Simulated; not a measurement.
**Me2S2 (C₂H₆S₂): a spread of methods and bases**

How do the results and run time of Me2S2 (C₂H₆S₂) respond when the settings are drawn wide?

Method: the settings change from run to run; program: unnamed code, Gaussian basis.

### Step 1. The molecule

The structure was relaxed beforehand with PBE-D4/def2-SVP.

10 atoms, charge 0, spin multiplicity 1.

Atoms are counted from 1 here; the program's logs count them from 0.

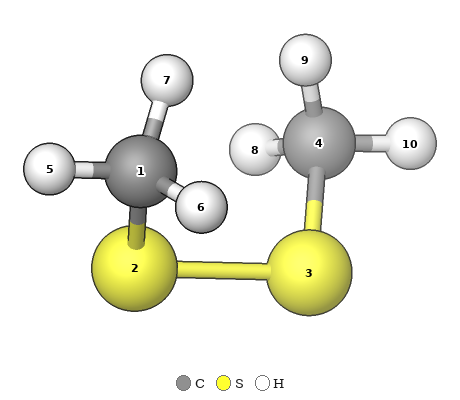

The structure; carbon grey, sulfur yellow, hydrogen white; atoms are numbered from 1 in the order of the file.

### Step 2. revPBE0/6-31G*

Set apart from the defaults: D4 dispersion.

The input, in.yaml:

```yaml
crystal:
  periodic: [false, false, false]
  atoms:
    - {symbol: C, position_ang: [-0.317139, -1.807604, 0.472145]}
    - {symbol: S, position_ang: [1.247816, -0.969575, 0.027004]}
    - {symbol: S, position_ang: [0.986367, 0.935311, 0.805908]}
    - {symbol: C, position_ang: [0.117791, 1.810645, -0.546428]}
    - {symbol: H, position_ang: [-0.214182, -2.854362, 0.119056]}
    - {symbol: H, position_ang: [-0.467382, -1.804659, 1.568706]}
    - {symbol: H, position_ang: [-1.185581, -1.343034, -0.034543]}
    - {symbol: H, position_ang: [0.721065, 1.798969, -1.474310]}
    - {symbol: H, position_ang: [-0.883359, 1.376056, -0.735110]}
    - {symbol: H, position_ang: [-0.005386, 2.858263, -0.202437]}
basis:
  gaussian: {orbitals: "6-31G*"}
hamiltonian: {xc: {name: revPBE0}, dispersion: d4}
output: {forces: true}
```

Run with:

```
> dft run in.yaml --threads 4 --pin off --events-out ev --progress --plain --max-ram 3916MiB
```

The log of the run, cut to the lines that bear on the results:

```text
Functional definition: revPBE0
  name "revPBE0"
  cite "Zhang & Yang, Phys. Rev. Lett. 80, 890 (1998) doi:10.1103/PhysRevLett.80.890"
  cite "Adamo & Barone, J. Chem. Phys. 110, 6158 (1999) doi:10.1063/1.478522"
  cite "Perdew, Burke & Ernzerhof, Phys. Rev. Lett. 77, 3865 (1996) doi:10.1103/PhysRevLett.77.3865"
[...]
816 factors; integrals over basis functions are off by at most 6.8e-4 eV
[...]
mean field -23837.46190145 eV, -876.0105672662 hartree, gradient 8.1e-6 eV, S^2 0.000000; 0 other end points of the search recorded, 0 dependent functions left out
[...]
reference -23837.46192617 eV, -876.0105681746 hartree; 25, 25 occupied and 55, 55 virtual orbitals, 816 factors
Total energy: -23837.97626000 eV, -876.0294695945 hartree
Atom 0 at    -0.317139    -1.807604     0.472145 Å, force    -0.202844    -0.136024     0.040801 eV/Å
Atom 1 at     1.247816    -0.969575     0.027004 Å, force    -0.223151     0.177654     0.145951 eV/Å
Atom 2 at     0.986367     0.935311     0.805908 Å, force    -0.076287    -0.172522    -0.256876 eV/Å
Atom 3 at     0.117791     1.810645    -0.546428 Å, force    -0.122675     0.140690    -0.162713 eV/Å
Atom 4 at    -0.214182    -2.854362     0.119056 Å, force    -0.053573     0.441870     0.158379 eV/Å
Atom 5 at    -0.467382    -1.804659     1.568706 Å, force     0.062341     0.008533    -0.488197 eV/Å
Atom 6 at    -1.185581    -1.343034    -0.034543 Å, force     0.388130    -0.191731     0.231280 eV/Å
Atom 7 at     0.721065     1.798969    -1.474310 Å, force    -0.272546    -0.004210     0.410092 eV/Å
Atom 8 at    -0.883359     1.376056    -0.735110 Å, force     0.450366     0.178344     0.080270 eV/Å
Atom 9 at    -0.005386     2.858263    -0.202437 Å, force     0.050237    -0.442606    -0.158987 eV/Å
Dipole moment:    -0.448953     0.006879    -0.167447 e Å
```

It took 0.65 s on 4 threads of Intel Xeon 6975P-C, shared host.

Largest force 0.492 eV/Å, dipole 2.30 D.

### Step 3. B3LYP/def2-SVPD

Set apart from the defaults: unrestricted orbitals, D3(BJ) dispersion, relativity set to scalar, the search for lower states set to light.

Changes to in.yaml since step 2:

```diff
@@ -14,4 +14,5 @@
 basis:
-  gaussian: {orbitals: "6-31G*"}
-hamiltonian: {xc: {name: revPBE0}, dispersion: d4}
-output: {forces: true}
+  gaussian: {orbitals: def2-SVPD}
+magnetization: {spin_polarized: true, initial_magnetization: 0}
+hamiltonian: {xc: {name: B3LYP}, dispersion: d3bj, pseudopotentials: {relativity: scalar}}
+scf: {lower_state_search: light}
```

The command is unchanged.

The log of the run, cut to the lines that bear on the results:

```text
Functional definition: B3LYP
  name "B3LYP"
  cite "Stephens, Devlin, Chabalowski & Frisch, J. Phys. Chem. 98, 11623 (1994) doi:10.1021/j100096a001"
  cite "Becke, Phys. Rev. A 38, 3098 (1988) doi:10.1103/PhysRevA.38.3098"
  cite "Lee, Yang & Parr, Phys. Rev. B 37, 785 (1988) doi:10.1103/PhysRevB.37.785"
  cite "Vosko, Wilk & Nusair, Can. J. Phys. 58, 1200 (1980) doi:10.1139/p80-159"
[...]
1272 factors; their error is unknown
[...]
mean field -23888.95879390 eV, -877.9030431578 hartree, gradient 1.5e-5 eV, S^2 0.000000; 0 other end points of the search recorded, 0 dependent functions left out
reference -23888.95908023 eV, -877.9030536803 hartree; 25, 25 occupied and 117, 117 virtual orbitals, 1272 factors
Total energy: -23889.36893821 eV, -877.9181156833 hartree
Relativity: scalar
```

Run time: 1.6 s. Hardware: 4 threads of Intel Xeon 6975P-C, shared host.

⟨S²⟩ 0.000.

### Step 4. wB97M-V/def2-SVP

Options: finite nuclei.

Changes to in.yaml since step 3:

```diff
@@ -14,5 +14,4 @@
 basis:
-  gaussian: {orbitals: def2-SVPD}
-magnetization: {spin_polarized: true, initial_magnetization: 0}
-hamiltonian: {xc: {name: B3LYP}, dispersion: d3bj, pseudopotentials: {relativity: scalar}}
-scf: {lower_state_search: light}
+  gaussian: {orbitals: def2-SVP, nuclear_model: gaussian}
+hamiltonian: {xc: {name: wB97M-V}}
+scf: {omitted_lower_state_checks: [starts]}
```

Launched as before.

The log of the run, cut to the lines that bear on the results:

```text
Functional definition: wB97M-V
  name "wB97M-V"
  cite "Mardirossian & Head-Gordon, J. Chem. Phys. 144, 214110 (2016) doi:10.1063/1.4952647"
  cite "Becke, J. Chem. Phys. 107, 8554 (1997) doi:10.1063/1.475007"
  cite "Vydrov & Van Voorhis, J. Chem. Phys. 133, 244103 (2010) doi:10.1063/1.3521275"
  # Of w^i u^j: cxij and so on, Table III.
[...]
  gx(w, u) = 1 - cx + cx01*u + cx10*w
  gss(w, u) = css00 + css04*u^4 + css10*w + css20*w^2 + css43*w^4*u^3
  gos(w, u) = cos00 + cos10*w + (cos20 + cos21*u)*w^2 + (cos60 + cos61*u)*w^6
[...]
      + integral(e_c_pw_mod_opposite_spin*gos(b97_w_opposite, b97_u_opposite)) + vv10(b, c)
[...]
926 factors; integrals over basis functions are off by at most 1.2e-3 eV
282 factors; integrals over basis functions are off by at most 8.8e-6 eV
[...]
mean field -23831.61071642 eV, -875.7955401826 hartree, gradient 6.2e-5 eV, S^2 0.000000; 0 other end points of the search recorded, 0 dependent functions left out
reference -23831.61075427 eV, -875.7955415734 hartree; 25, 25 occupied and 69, 69 virtual orbitals, 926 factors
Total energy: -23831.61075427 eV, -875.7955415734 hartree
Checks for a lower state left out: starts
```

Wall time 1.7 s (4 threads of Intel Xeon 6975P-C, shared host).

### Step 5. r2SCAN/def2-SVPD

Set apart from the defaults: finite nuclei.

Changes to in.yaml since step 4:

```diff
@@ -14,4 +14,5 @@
 basis:
-  gaussian: {orbitals: def2-SVP, nuclear_model: gaussian}
-hamiltonian: {xc: {name: wB97M-V}}
+  gaussian: {orbitals: def2-SVPD, nuclear_model: gaussian}
+hamiltonian: {xc: {name: r2SCAN}}
 scf: {omitted_lower_state_checks: [starts]}
+output: {forces: true}
```

Launched as before.

The log of the run, cut to the lines that bear on the results:

```text
Functional definition: r2SCAN
  name "r2SCAN"
  cite "Furness, Kaplan, Ning, Perdew & Sun, J. Phys. Chem. Lett. 11, 8208 (2020) doi:10.1021/acs.jpclett.0c02405"
  cite "Furness, Kaplan, Ning, Perdew & Sun, J. Phys. Chem. Lett. 11, 9248 (2020) doi:10.1021/acs.jpclett.0c03077"
  parent r2scan
[...]
1262 factors; their error is unknown
[...]
mean field -23831.88957828 eV, -875.8057881669 hartree, gradient 1.1e-5 eV, S^2 0.000000; 0 other end points of the search recorded, 0 dependent functions left out
[...]
reference -23831.88959777 eV, -875.8057888832 hartree; 25, 25 occupied and 117, 117 virtual orbitals, 1262 factors
Total energy: -23831.88959777 eV, -875.8057888832 hartree
Atom 0 at    -0.317139    -1.807604     0.472145 Å, force    -0.117587    -0.080366     0.019724 eV/Å
Atom 1 at     1.247816    -0.969575     0.027004 Å, force    -0.176842     0.040815     0.086818 eV/Å
Atom 2 at     0.986367     0.935311     0.805908 Å, force    -0.076337    -0.036355    -0.180577 eV/Å
Atom 3 at     0.117791     1.810645    -0.546428 Å, force    -0.073705     0.082924    -0.091506 eV/Å
Atom 4 at    -0.214182    -2.854362     0.119056 Å, force    -0.029103     0.276795     0.096023 eV/Å
Atom 5 at    -0.467382    -1.804659     1.568706 Å, force     0.056983     0.009214    -0.298028 eV/Å
Atom 6 at    -1.185581    -1.343034    -0.034543 Å, force     0.254686    -0.111130     0.130785 eV/Å
Atom 7 at     0.721065     1.798969    -1.474310 Å, force    -0.152253    -0.006999     0.262801 eV/Å
Atom 8 at    -0.883359     1.376056    -0.735110 Å, force     0.281426     0.102651     0.068272 eV/Å
Atom 9 at    -0.005386     2.858263    -0.202437 Å, force     0.032731    -0.277550    -0.094314 eV/Å
Dipole moment:    -0.422790     0.006472    -0.157671 e Å
Checks for a lower state left out: starts
```

Run time: 1.4 s. Hardware: 4 threads of Intel Xeon 6975P-C, shared host.

Largest force 0.307 eV/Å, dipole 2.17 D.

### Step 6. The runs in one table

```tsv
level	charge	multiplicity	geometry	functions	energy (eV)	time
revPBE0/6-31G*	0	1	relaxed	80	-23837.976	0.65 s
B3LYP/def2-SVPD	0	1	relaxed	142	-23889.369	1.6 s
wB97M-V/def2-SVP	0	1	relaxed	94	-23831.611	1.7 s
r2SCAN/def2-SVPD	0	1	relaxed	142	-23831.890	1.4 s
```

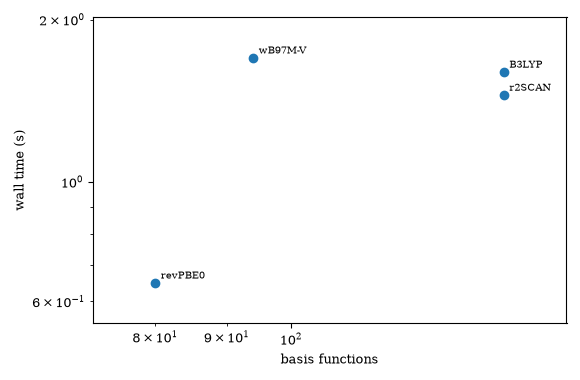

Wall time against the number of basis functions (shared host).

### Step 7. Summary of results

| quantity | value |
| --- | --- |
| runs | 4 |
| quickest | revPBE0/6-31G*, 0.65 s |
| slowest | wB97M-V/def2-SVP, 1.7 s |
| spread of total energies, same state and geometry | 57.8 eV |
| dipole, same state and geometry | 2.17 to 2.30 D |

What this shows: Run time spans a factor of 3, from revPBE0/6-31G* to wB97M-V/def2-SVP. The jobs differ in tasks and options as well as level. The totals spread over 58 eV; they can't be compared across methods or bases. Some of these runs are scalar-relativistic and others not, which shifts the totals of all-electron atoms past neon by several eV an atom and more; core potentials, where a basis has them, take the core out of the total altogether. At the PBE-D4/def2-SVP geometry and in the same state, the sound runs without point charges leave forces up to 0.49 eV/Å (revPBE0/6-31G*).
